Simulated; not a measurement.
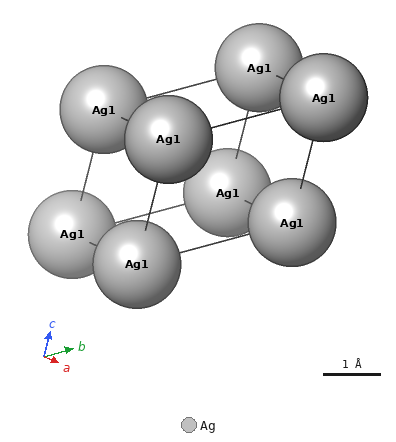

*The input geometry (spheres-only view of the cell of the calculation, seen slightly off an axis; atoms are numbered from 1 in the order of the input).*

Field-gradient calculation, with input and output: Ag

The run: field-gradient calculation of Ag (R-3m, 1 atom in the cell). Method and program: DFT, PBE, PAW with the program's default frozen-core files, scalar-relativistic, no spin polarisation.

The structure derives from an entry of the Crystallography Open Database. It belongs to a series of runs on one base structure; here: equal xy, yz and zx shear strains of -1 %, PAW files. Figures and captions count atoms from 1; the log counts them from 0 in places.

The program's output:
```
Ag: output.efg is read without spin–orbit coupling, which moves field gradients at and beside such atoms by some per cent and up to a factor of two; PAW files take it under magnetization.noncollinear and magnetization.spin_orbit
Engine: dft, aarch64-unknown-linux-gnu
Pseudopotentials: kind: paw
Pseudopotential: Ag, paw, valence charge 19, recommended cutoff 420 eV (normal), Ag.paw
Functional definition: PBE
  parameter kappa = 0.804
  parameter beta = 0.06672455060314922
  exchange = pbe_x(kappa = kappa, mu = beta*pi^2/3)
  correlation = pbe_c(beta = beta)
Crystal: 1 atoms, lattice volume = 17.056 Å³
Basis set: ecut = 420 eV, 331 PW (Γ), exchange–correlation on 40×40×40 points (8 copies of the dense FFT grid, shifted against one another)
Bands: 14, of which v1, the nominal top of the filled ones, is band 10 counted from 1 (9 counted from 0)
Symmetry: 12 space group operations
Space group: R-3m (ITA 166), of the structure as read, at distance tolerance 2.6e-5 Å
k-points: 344 of 3375
Non-local potential: Ag, projectors of the file, l = 0: 3, l = 1: 2, l = 2: 2, l = 3: 1
PAW form: soft (Blöchl's): semilocal exchange-correlation on the pseudo side does not see the compensation charge
PAW one-centre angular grid: Ag, 590 points (default); XC on 64 Gauss nodes
Initial density: superposition of atomic densities (neutral atoms: chi_scale 0, normalization atom), corrected by the library's trained network
Initial wavefunctions: pseudopotential atomic-orbital guess
Functional: x = pbe(κ = 0.804, μ = 0.2195149727645171), c = pbe(β = 0.06672455060314922)
SCF iter   1: F=—  HF=-7590.539965 eV  |F-HF|=—  |Δ(HF+E_count)|=         —  Δρ=9.05e-4  dr2=2.92e-5  ethr=1.77e-3  ⟨swp⟩=4.7  Hψ=24537  notcnv=0
preconditioner: auto → none  [metal: Δε(μ)=0.046 eV  Ē_g=16.254 eV  σ=0.050 eV  W_gap=0.22  n_scr=8 (ndim 8)  ℏωp=29.8 eV  f_vac=0.000  D(μ)=0.39/eV (n_scr^D=0)  sad-step TF]
SCF iter   2: F=—  HF=-7590.540138 eV  |F-HF|=—  |Δ(HF+E_count)|=   1.72e-4  Δρ=5.05e-4  dr2=1.01e-5  ethr=1.54e-7  ⟨swp⟩=2.1  Hψ=10857  notcnv=0
SCF iter   3: F=—  HF=-7590.540177 eV  |F-HF|=—  |Δ(HF+E_count)|=   3.98e-5  Δρ=9.70e-5  dr2=1.42e-6  ethr=5.29e-8  ⟨swp⟩=2.0  Hψ=6645  notcnv=0
SCF iter   4: F=—  HF=-7590.540177 eV  |F-HF|=—  |Δ(HF+E_count)|=   1.58e-7  Δρ=5.86e-5  dr2=4.34e-7  ethr=7.47e-9  ⟨swp⟩=2.1  Hψ=7432  notcnv=0
iter 5 did not close the SCF: its close was put off for the readings that it lacked (scf_convergence_deferred on its scf_iter line)
SCF iter   5: F=-7590.540177 eV  HF=-7590.540177 eV  |F-HF|=3.30e-8  |Δ(HF+E_count)|=   9.25e-8  Δρ=1.91e-5  dr2=4.26e-8  ethr=2.29e-9  ⟨swp⟩=2.3  Hψ=6702  notcnv=0
SCF iter   6: F=-7590.540177 eV  HF=-7590.540177 eV  |F-HF|=1.46e-9  |Δ(HF+E_count)|=   5.94e-9  Δρ=4.96e-6  dr2=2.34e-9  ethr=2.24e-10  ⟨swp⟩=4.9  Hψ=24180  notcnv=0
SCF 1 converged in 6 iterations: F = -7590.540177 eV  dr2 = 2.34e-9
  greatest PAW one-centre occupation: 1.000 electrons in one spin orbital (limit 2), on the Ag atom at site 0 (counted from 0), in its partial waves of l = 0
```

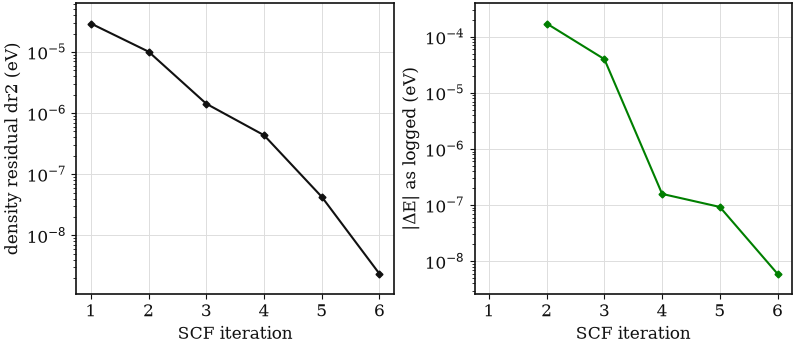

*Convergence of the self-consistent field: density residual dr2 and size of the energy change against the SCF iteration.*

The residual falls at every step.

```
SCF converged after 6 iterations
Free energy (F): -7590.540177 eV
Harris-Foulkes:  -7590.540177 eV  (|F-HF|=1.46e-9)
Internal energy: -7590.536975 eV  (E = F + TS)
E sigma→0 (E₀):  -7590.538576 eV
Entropy (-TS):   -0.003202 eV (-3.202 meV/atom)
Fermi energy:    17.499550 eV
--- Per-component energies (eV) ---
  E_band       = -234.221107
  E_kinetic    = 527.541653
  E_local      = -2194.188088  (includes V_loc(G=0)·N_el)
  E_nonlocal   = 79.848186
  E_hartree    = 999.517274
  E_xc         = -185.088288
  E_vxc        = -235.207182  (∫ρ·V_xc dr)
  E_paw        = -3901.860836  (= ΣΔE_a)
  E_vpaw       = -411.253462  (= ΣTr[D̂ρ^β])
  E_aug_tail   = 0.000326  (compensation charges beyond the density's cutoff)
  E_ewald      = -2916.307204
  E_smearing   = -0.003202  (= −TS)
  E_closure    = 0.000000  (closes the sum)
  Σ components = -7590.540177   (vs F -7590.540177, Δ=0.00e0)
--- Forces (eV/Å), atoms counted from 1 ---
  atom   1  Ag     0.00000000     0.00000000     0.00000000
  max |Σ_I F_I| component: 1.23e-32 eV/Å
--- Stress (GPa, compression-positive) ---
        4.603459       0.287924       0.287924
        0.287924       4.603459       0.287924
        0.287924       0.287924       4.603459
  P = ⅓ Tr σ = 4.6035 GPa (46.035 kbar)
--- PAW observables at the nuclei: V_zz in 10²¹ V/m², potentials from the cell's mean, atoms counted from 1 ---
  atom   1  Ag V_zz =    +0.133871   η = 0.0000   by run symmetry: allowed
            electrostatic potential = -7483.137811 V   contact ρ = 948414.765183 e/Å³
--- Band table (eV; the first three rows and the last of 344) ---
  k-point 0: bands = ["-74.6118", "-38.0041", "-38.0019", "-38.0019", "9.5787", "12.5353", "12.5353", "12.6341", "13.6097", "13.6097", "33.2339", "36.6568", "36.6568", "37.1679"]
  k-point 1: bands = ["-74.6111", "-38.0093", "-38.0048", "-38.0029", "9.7166", "12.5109", "12.5700", "12.6669", "13.5963", "13.5965", "33.2426", "35.6214", "36.7267", "37.1861"]
  k-point 2: bands = ["-74.6091", "-38.0291", "-38.0080", "-38.0056", "10.1064", "12.4561", "12.6520", "12.7563", "13.5790", "13.5797", "32.5219", "34.2997", "36.8880", "37.3083"]
  k-point 343: bands = ["-74.5931", "-38.1729", "-38.0338", "-38.0301", "11.0576", "12.4914", "12.5983", "14.1766", "14.4008", "17.4106", "21.2308", "32.2519", "34.0977", "34.6164"]
```

File rho_z.tsv:
```
# z_ang	rho[e/angstrom^3]
# format = dft-planar-average/11
# lattice	-0.020431000	2.032884500	2.032884500
# lattice	2.032884500	-0.020431000	2.032884500
# lattice	2.032884500	2.032884500	-0.020431000
# sites	1
# site	47	0.000000000	0.000000000	0.000000000
0.000000	2.634006e0
0.143750	2.509276e0
0.287501	2.170405e0
0.431251	1.706682e0
0.575001	1.224694e0
0.718751	8.122968e-1
0.862502	5.160406e-1
1.006252	3.375887e-1
1.150002	2.461302e-1
1.293752	2.041851e-1
1.437503	1.915110e-1
1.581253	2.041851e-1
1.725003	2.461302e-1
1.868754	3.375887e-1
2.012504	5.160406e-1
2.156254	8.122968e-1
2.300004	1.224694e0
2.443755	1.706682e0
2.587505	2.170405e0
2.731255	2.509276e0
```

File v_z.tsv:
```
# z_ang	v_es[eV]	v_tot[eV]
# format = dft-planar-average/11
# xc	pbe
# density_cutoff_ev	1680
# datasets	Ag=:simpson_from_first_knot:soft
# lattice	-0.020431000	2.032884500	2.032884500
# lattice	2.032884500	-0.020431000	2.032884500
# lattice	2.032884500	2.032884500	-0.020431000
# sites	1
# site	47	0.000000000	0.000000000	0.000000000
0.000000	4.668210e0	-1.033278e1
0.143750	4.963138e0	-9.892735e0
0.287501	5.833136e0	-8.605582e0
0.431251	7.225704e0	-6.563483e0
0.575001	9.041082e0	-3.925437e0
0.718751	1.112631e1	-9.199754e-1
0.862502	1.329256e1	2.184634e0
1.006252	1.531701e1	5.058893e0
1.150002	1.692761e1	7.329265e0
1.293752	1.786715e1	8.692661e0
1.437503	1.813748e1	9.113594e0
1.581253	1.786715e1	8.692661e0
1.725003	1.692761e1	7.329265e0
1.868754	1.531701e1	5.058893e0
2.012504	1.329256e1	2.184634e0
2.156254	1.112631e1	-9.199754e-1
2.300004	9.041082e0	-3.925437e0
2.443755	7.225704e0	-6.563483e0
2.587505	5.833136e0	-8.605582e0
2.731255	4.963138e0	-9.892735e0
```

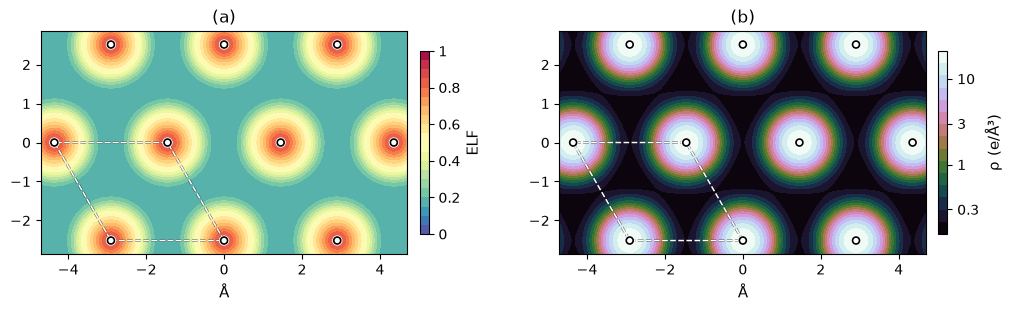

*(a) ELF; (b) valence pseudo-density on the (001) plane of the conventional cell. Circles mark the nuclei in the plane (Ag).*

Atoms in the plane: Ag. Ag–Ag (2.90 Å): the density is about 0.21 e/Å³ at the midpoint; the ELF is about 0.15 at the midpoint (no localised pair between them). Away from the nuclei the density in this plane falls to 0.15 e/Å³ at its lowest. The strong features right at Ag lie inside the PAW spheres (semicore, d or f shells) and say nothing about bonding. The fields are those of the smooth PAW valence density.

The run was set up as follows.

The input:
```yaml
crystal:
  lattice:
    - [-0.020431, 2.0328845, 2.0328845]
    - [2.0328845, -0.020431, 2.0328845]
    - [2.0328845, 2.0328845, -0.020431]
  atoms:
    - { symbol: Ag, position: [0.0, 0.0, 0.0] }
kpoints:
  mp_grid: { grid: [15, 15, 15] }
scf:
  occupations: { method: fermi_dirac, width: 0.05 }
hamiltonian:
  xc: pbe
  pseudopotentials: { kind: paw }
output:
  forces: true
  stress: true
  eigenvalues: true
  efg: { contact_densities: true }
  write_density: true
  write_potential: true
  elf: true
  volumetric_format: npy
```

Launched with:
```bash
dft run input.yaml --threads 1 --pin off --max-ram 3072MiB --backend cpu --events-out ev --progress --plain --runs-dir out
```

Summary:

```json
{"quantity": "outcome", "value": "converged"}
{"quantity": "space group (tolerance 0.01 Å)", "value": "R-3m (166)"}
{"quantity": "electrons treated", "value": "19"}
{"quantity": "free energy", "value": "−7590.5402 eV"}
{"quantity": "Fermi energy", "value": "17.500 eV"}
{"quantity": "pressure", "value": "4.60 GPa"}
{"quantity": "field gradient V_zz (10²¹ V/m²)", "value": "Ag 0.13"}
{"quantity": "largest force (length of the vector)", "value": "under 0.001 eV/Å"}
{"quantity": "hardware", "value": "1 thread of Arm Neoverse V1, 112 GiB of memory available, shared host"}
{"quantity": "wall time", "value": "6.7 s"}
{"quantity": "peak memory", "value": "0.39 GiB"}
```

Warnings of the run: the field gradients leave out spin–orbit coupling.
